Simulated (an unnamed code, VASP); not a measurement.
## SrTeO3 (SrTeO3 (P2_1/c)): VASP beside the unnamed code

Aim: how closely do two programs agree when they are given the same cell, functional and k mesh? The structure shown is the end of the VASP relaxation below.

Main program and level: unnamed code; plane waves, with VASP 6.6.1 beside it; single point at r2SCAN.

### 1. Set-up

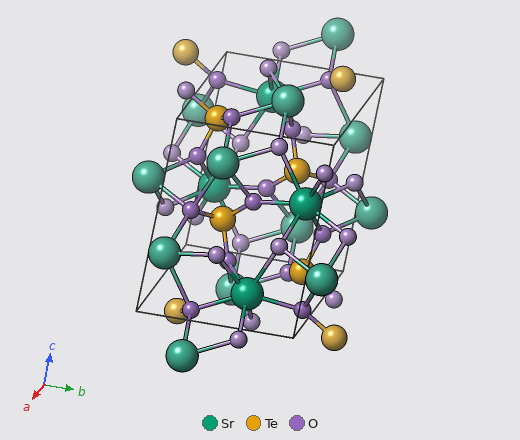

The starting structure, seen slightly off an axis (strontium teal, tellurium orange, oxygen purple). Some periodic images of atoms are drawn too.

### 2. VASP: relaxation, r2SCAN

This run makes the geometry at which the two programs are then compared.

Lines of VASP's logs that name or quote its potential files are left out.

The input, INCAR:

```
SYSTEM = SrTeO3
PREC = Normal
ENCUT = 520
EDIFF = 1E-05
NELM = 120
ISMEAR = 0
SIGMA = 0.05
LREAL = Auto
ALGO = Normal
METAGGA = R2SCAN
LASPH = .TRUE.
NBANDS = 88
LORBIT = 11
LWAVE = .FALSE.
LCHARG = .FALSE.
KPAR = 2
NCORE = 2
IBRION = 2
NSW = 40
ISIF = 3
EDIFFG = -0.03
POTIM = 0.4
```

The input, POSCAR:

```
SrTeO3
1.0
    6.7918065000      0.0000000000      0.0000000000
    0.0000000000      7.2396522000      0.0000000000
   -5.1630274000      0.0000000000      6.9767565000
Sr Te O
4 4 12
Direct
    0.8611382700      0.6289643900      0.1304814000
    0.1388617300      0.1289643900      0.3695186000
    0.1388617300      0.3710356100      0.8695186000
    0.8611382700      0.8710356100      0.6304814000
    0.3733117200      0.8300613100      0.1035502100
    0.6266882800      0.3300613100      0.3964497900
    0.6266882800      0.1699386900      0.8964497900
    0.3733117200      0.6699386900      0.6035502100
    0.0877845500      0.8147703800      0.4788161400
    0.9122154500      0.3147703800      0.0211838600
    0.9122154500      0.1852296200      0.5211838600
    0.0877845500      0.6852296200      0.9788161400
    0.3946920600      0.9109981700      0.3176774700
    0.6053079400      0.4109981700      0.1823225300
    0.6053079400      0.0890018300      0.6823225300
    0.3946920600      0.5890018300      0.8176774700
    0.2250050400      0.0288115300      0.9353369500
    0.7749949600      0.5288115300      0.5646630500
    0.7749949600      0.9711884700      0.0646630500
    0.2250050400      0.4711884700      0.4353369500
```

The input, KPOINTS:

```
Automatic mesh
0
Gamma
3 2 3
0 0 0
```

Potentials, in the order of the species: Sr_sv, Te and O (PBE family, release 64).

Launch:

```bash
> mpirun -np 4 vasp_std
```

Numbers of over 12 decimals in the logs are rounded to 6 here.

Log:

```text
[banner, memory and clock lines left out]
running    4 mpi-ranks, on    1 nodes
 distrk:  each k-point on    2 cores,    2 groups
 distr:  one band on    2 cores,    1 groups

 POSCAR found type information on POSCAR SrTeO
 POSCAR found :  3 types and      20 ions
|                                                                             |
|               ----> ADVICE to this user running VASP <----                  |
|                                                                             |
|     You enforced a specific xc type in the INCAR file but a different       |
|     [... a line on the potential file left out ...]
|     I HOPE YOU KNOW WHAT YOU ARE DOING!                                     |
|                                                                             |

 LDA part: xc-table for (None), standard interpolation
 POSCAR, INCAR and KPOINTS ok, starting setup
 FFT: planning ... GRIDC
 FFT: planning ... GRID_SOFT
 FFT: planning ... GRID
 WAVECAR not read
 entering main loop
       N       E                     dE             d eps       ncg     rms          rms(c)
DAV:   1     0.782710260987E+03    0.78271E+03   -0.70061E+04  1760   0.147E+03
DAV:   2    -0.249699845462E+03   -0.10324E+04   -0.99747E+03  2136   0.340E+02
DAV:   3    -0.341404582151E+03   -0.91705E+02   -0.90953E+02  2248   0.981E+01
DAV:   4    -0.345191842413E+03   -0.37873E+01   -0.37732E+01  2920   0.172E+01
DAV:   5    -0.345396713573E+03   -0.20487E+00   -0.20481E+00  2544   0.266E+00    0.552E+01
DAV:   6    -0.274511125609E+03    0.70886E+02   -0.77932E+01  2264   0.286E+01    0.389E+01
DAV:   7    -0.276310073721E+03   -0.17989E+01   -0.98197E+00  2128   0.867E+00    0.142E+01
DAV:   8    -0.276411880865E+03   -0.10181E+00   -0.90017E-01  2240   0.359E+00    0.606E+00
DAV:   9    -0.276453009291E+03   -0.41128E-01   -0.25492E-01  2072   0.193E+00    0.132E+00
DAV:  10    -0.276459892020E+03   -0.68827E-02   -0.26959E-02  2392   0.551E-01    0.723E-01
DAV:  11    -0.276463823443E+03   -0.39314E-02   -0.10451E-02  2056   0.422E-01    0.336E-01
DAV:  12    -0.276463886395E+03   -0.62952E-04   -0.14530E-03  2096   0.169E-01    0.125E-01
DAV:  13    -0.276463990863E+03   -0.10447E-03   -0.36826E-04  2000   0.699E-02    0.562E-02
DAV:  14    -0.276463981362E+03    0.95009E-05   -0.45656E-05  1904   0.316E-02
   1 F= -.27646398E+03 E0= -.27646398E+03  d E =-.276464E+03
[... from here on, the cycles between the ionic steps are left out ...]
   2 F= -.27646414E+03 E0= -.27646414E+03  d E =-.161402E-03
   3 F= -.27646417E+03 E0= -.27646417E+03  d E =-.189739E-03
   4 F= -.27646442E+03 E0= -.27646442E+03  d E =-.248850E-03
   5 F= -.27646483E+03 E0= -.27646483E+03  d E =-.655470E-03
   6 F= -.27646441E+03 E0= -.27646441E+03  d E =-.243600E-03
   7 F= -.27646488E+03 E0= -.27646488E+03  d E =-.706485E-03
   8 F= -.27646489E+03 E0= -.27646489E+03  d E =-.721160E-03
 curvature:  -1.92 expect dE=-0.156E-02 dE for cont linesearch -0.918E-05
 trial: gam= 1.45903 g(F)=  0.789E-03 g(S)=  0.204E-04 ort = 0.634E-04 (trialstep = 0.323E+00)
 search vector abs. value=  0.279E-02
 bond charge predicted
       N       E                     dE             d eps       ncg     rms          rms(c)
DAV:   1    -0.276465021201E+03   -0.12554E-03   -0.42102E-02  1760   0.752E-01    0.105E-01
DAV:   2    -0.276465093710E+03   -0.72509E-04   -0.11994E-03  2016   0.119E-01    0.288E-02
DAV:   3    -0.276465088157E+03    0.55532E-05   -0.13368E-05  1408   0.185E-02
   9 F= -.27646509E+03 E0= -.27646509E+03  d E =-.195895E-03
 trial-energy change:   -0.000196  1 .order   -0.000190   -0.000291   -0.000089
 step:   0.4641(harm=  0.4641)  dis= 0.00117  next Energy=  -276.465102 (dE=-0.209E-03)
 reached required accuracy - stopping structural energy minimisation
```

Parts of OUTCAR (step 2):

```text
ion  position               nearest neighbor table
   1  0.861  0.629  0.130-  19 2.53  10 2.57  20 2.58  14 2.58  12 2.58  16 2.69   9 2.79   8 3.47
                             5 3.50   7 3.72   8 3.74   5 3.90   2 4.04   2 4.04   6 4.11   3 4.15
   2  0.139  0.129  0.370-  20 2.53   9 2.57  19 2.58  13 2.58  11 2.58  15 2.69  10 2.79   7 3.47
                             6 3.50   8 3.72   7 3.74   6 3.90   1 4.04   1 4.04   5 4.11   4 4.15
   3  0.139  0.371  0.870-  17 2.53  12 2.57  18 2.58  16 2.58  10 2.58  14 2.69  11 2.79   6 3.47
                             7 3.50   5 3.72   6 3.74   7 3.90   4 4.04   4 4.04   8 4.11   1 4.15
   4  0.861  0.871  0.630-  18 2.53  11 2.57  17 2.58  15 2.58   9 2.58  13 2.69  12 2.79   5 3.47
                             8 3.50   6 3.72   5 3.74   8 3.90   3 4.04   3 4.04   7 4.11   2 4.15
   5  0.373  0.830  0.104-  17 1.86  13 1.87  12 1.88   4 3.47   1 3.50   3 3.72   4 3.74   1 3.90
                             2 4.11   3 4.26
   6  0.627  0.330  0.396-  18 1.86  14 1.87  11 1.88   3 3.47   2 3.50   4 3.72   3 3.74   2 3.90
                             1 4.11   4 4.26
   7  0.627  0.170  0.896-  19 1.86  15 1.87  10 1.88   2 3.47   3 3.50   1 3.72   2 3.74   3 3.90
                             4 4.11   1 4.26
   8  0.373  0.670  0.604-  20 1.86  16 1.87   9 1.88   1 3.47   4 3.50   2 3.72   1 3.74   4 3.90
                             3 4.11   2 4.26
   9  0.088  0.815  0.479-   8 1.88   2 2.57   4 2.58   1 2.79
  10  0.912  0.315  0.021-   7 1.88   1 2.57   3 2.58   2 2.79
  11  0.912  0.185  0.521-   6 1.88   4 2.57   2 2.58   3 2.79
  12  0.088  0.685  0.979-   5 1.88   3 2.57   1 2.58   4 2.79
  13  0.395  0.911  0.318-   5 1.87   2 2.58   4 2.69
  14  0.605  0.411  0.182-   6 1.87   1 2.58   3 2.69
  15  0.605  0.089  0.682-   7 1.87   4 2.58   2 2.69
  16  0.395  0.589  0.818-   8 1.87   3 2.58   1 2.69
  17  0.225  0.029  0.935-   5 1.86   3 2.53   4 2.58
  18  0.775  0.529  0.565-   6 1.86   4 2.53   3 2.58
  19  0.775  0.971  0.065-   7 1.86   1 2.53   2 2.58
  20  0.225  0.471  0.435-   8 1.86   2 2.53   1 2.58

  LATTYP: Found a simple monoclinic cell.
 ALAT       =     6.7918065000
 B/A-ratio  =     1.0659391135
 C/A-ratio  =     1.0548533573
 COS(beta)  =    -0.2273446791

 Subroutine GETGRP returns: Found  4 space group operations
 (whereof  2 operations were pure point group operations)

The static configuration has the point symmetry S_2 .
 The point group associated with its full space group is C_2h.

 Found     10 irreducible k-points:

   k-points           NKPTS =     10   k-points in BZ     NKDIM =     10   number of bands    NBANDS=     88

   dimension x,y,z NGX =    40 NGY =   40 NGZ =   48
   dimension x,y,z NGXF=    80 NGYF=   80 NGZF=   96

   ENCUT  =  520.0 eV  38.22 Ry    6.18 a.u.  12.63 13.46 16.14*2*pi/ulx,y,z

   NELECT =     136.0000    total number of electrons

 k-points in reciprocal lattice and weights: Automatic mesh
   0.00000000  0.00000000  0.00000000       0.056
   0.33333333  0.00000000  0.00000000       0.111
   0.00000000  0.50000000  0.00000000       0.056
   0.33333333  0.50000000  0.00000000       0.111
   0.00000000  0.00000000  0.33333333       0.111
   0.33333333  0.00000000  0.33333333       0.111
  -0.33333333  0.00000000  0.33333333       0.111
   0.00000000  0.50000000  0.33333333       0.111
   0.33333333  0.50000000  0.33333333       0.111
  -0.33333333  0.50000000  0.33333333       0.111

 average (electrostatic) potential at core
       1 -40.3373       2 -40.3373       3 -40.3373       4 -40.3373       5 -97.0219
       6 -97.0219       7 -97.0219       8 -97.0219       9 -74.7857      10 -74.7857
      11 -74.7857      12 -74.7857      13 -74.7967      14 -74.7967      15 -74.7967
      16 -74.7967      17 -74.7287      18 -74.7287      19 -74.7287      20 -74.7287

 E-fermi :   2.5162

 k-point     1 :       0.0000    0.0000    0.0000
  band No.  band energies     occupation
    ...
     64       1.3765      2.00000
     65       1.5420      2.00000
     66       1.9910      2.00000
     67       2.0028      2.00000
     68       2.0833      2.00000
     69       6.3670      0.00000
     70       6.8632      0.00000
     71       7.4383      0.00000
     72       7.4545      0.00000
     73       7.6859      0.00000
    ...

 k-point     2 :       0.3333    0.0000    0.0000
  band No.  band energies     occupation
    ...
     64       1.5079      2.00000
     65       1.8046      2.00000
     66       1.8180      2.00000
     67       2.0660      2.00000
     68       2.1619      2.00000
     69       6.7832      0.00000
     70       6.9182      0.00000
     71       7.0187      0.00000
     72       7.2496      0.00000
     73       7.5039      0.00000
    ...

 k-point     3 :       0.0000    0.5000    0.0000
  band No.  band energies     occupation
    ...
     64       1.3173      2.00000
     65       1.7397      2.00000
     66       1.7397      2.00000
     67       2.0520      2.00000
     68       2.0520      2.00000
     69       6.5267      0.00000
     70       6.5267      0.00000
     71       6.9918      0.00000
     72       6.9918      0.00000
     73       7.7858      0.00000
    ...

  Total        0.0257218     -0.0661237      0.0482497      0.0000000      0.0000000     -0.0619702
  in kB        0.1200071     -0.3085060      0.2251131      0.0000000      0.0000000     -0.2891276
  external PRESSURE =       0.0122047 kB  Pullay stress =       0.0000000 kB

  energy-cutoff  :      520.00
  volume of cell :      343.40
      direct lattice vectors                 reciprocal lattice vectors
     6.793501398  0.000000000 -0.003683900     0.147258633  0.000000000  0.109049870
     0.000000000  7.246004422  0.000000000     0.000000000  0.138007092  0.000000000
    -5.168098471  0.000000000  6.978890603     0.000077732  0.000000000  0.143346813

 POSITION                                       TOTAL-FORCE (eV/Angst)
 -----------------------------------------------------------------------------------
      5.17440      4.55833      0.90923         0.001947     -0.008952      0.000261
     -0.96495      0.93532      2.57653        -0.001947     -0.008952     -0.000261
     -3.54900      2.68768      6.06597        -0.001947      0.008952     -0.000261
      2.59035      6.31068      4.39868         0.001947      0.008952      0.000261
      1.99890      6.01835      0.72508        -0.005380     -0.025539      0.013093
      2.21056      2.39534      2.76068         0.005380     -0.025539     -0.013093
     -0.37349      1.22766      6.25012         0.005380      0.025539     -0.013093
     -0.58515      4.85066      4.21453        -0.005380      0.025539      0.013093
     -1.87702      5.90483      3.34488        -0.003935     -0.001597      0.000066
      6.08647      2.28183      0.14088         0.003935     -0.001597     -0.000066
      3.50242      1.34117      3.63033         0.003935      0.001597     -0.000066
     -4.46107      4.96417      6.83433        -0.003935      0.001597      0.000066
      1.03623      6.60070      2.22017        -0.004433      0.000847     -0.009481
      3.17322      2.97770      1.26559         0.004433      0.000847      0.009481
      0.58917      0.64531      4.75504         0.004433     -0.000847      0.009481
     -1.54782      4.26831      5.70961        -0.004433     -0.000847     -0.009481
     -3.30895      0.21048      6.53038        -0.015754      0.007323     -0.008694
      2.35031      3.83348      3.93427         0.015754      0.007323      0.008694
      4.93436      7.03553      0.44483         0.015754     -0.007323      0.008694
     -0.72490      3.41253      3.04093        -0.015754     -0.007323     -0.008694
 -----------------------------------------------------------------------------------
    total drift:                               -0.000000      0.000000      0.000000

  FREE ENERGIE OF THE ION-ELECTRON SYSTEM (eV)
  ---------------------------------------------------
  free  energy   TOTEN  =      -276.4650881566 eV

  energy  without entropy=     -276.4650881566  energy(sigma->0) =     -276.46508816

 reached required accuracy - stopping structural energy minimisation

 total charge
# of ion       s       p       d       tot
------------------------------------------
    1        2.000   5.883   0.171   8.054
    2        2.000   5.883   0.171   8.054
    3        2.000   5.883   0.171   8.054
    4        2.000   5.883   0.171   8.054
    5        1.381   1.685   0.296   3.362
    6        1.381   1.685   0.296   3.362
    7        1.381   1.685   0.296   3.362
    8        1.381   1.685   0.296   3.362
    9        1.578   3.478   0.000   5.056
   10        1.578   3.478   0.000   5.056
   11        1.578   3.478   0.000   5.056
   12        1.578   3.478   0.000   5.056
   13        1.582   3.460   0.000   5.042
   14        1.582   3.460   0.000   5.042
   15        1.582   3.460   0.000   5.042
   16        1.582   3.460   0.000   5.042
   17        1.580   3.477   0.000   5.057
   18        1.580   3.477   0.000   5.057
   19        1.580   3.477   0.000   5.057
   20        1.580   3.477   0.000   5.057
--------------------------------------------------
tot         32.486  71.930   1.866 106.282

[... 3 further parts left out ...]
```

(Continued in part 2 of 2.)

[Lines on the potential files, build, host, timing and source positions are cut from VASP's logs without a mark.]

[Logs are printed without paths, hosts, clocks, repeated set-up lines and the standing remarks that a program may print on its own settings, such as how far it seeks lower states.]

[Hosts, paths, dates, database ids (printed as entryN), source tags and the programs' standing remarks are cut or masked in the printed files.]
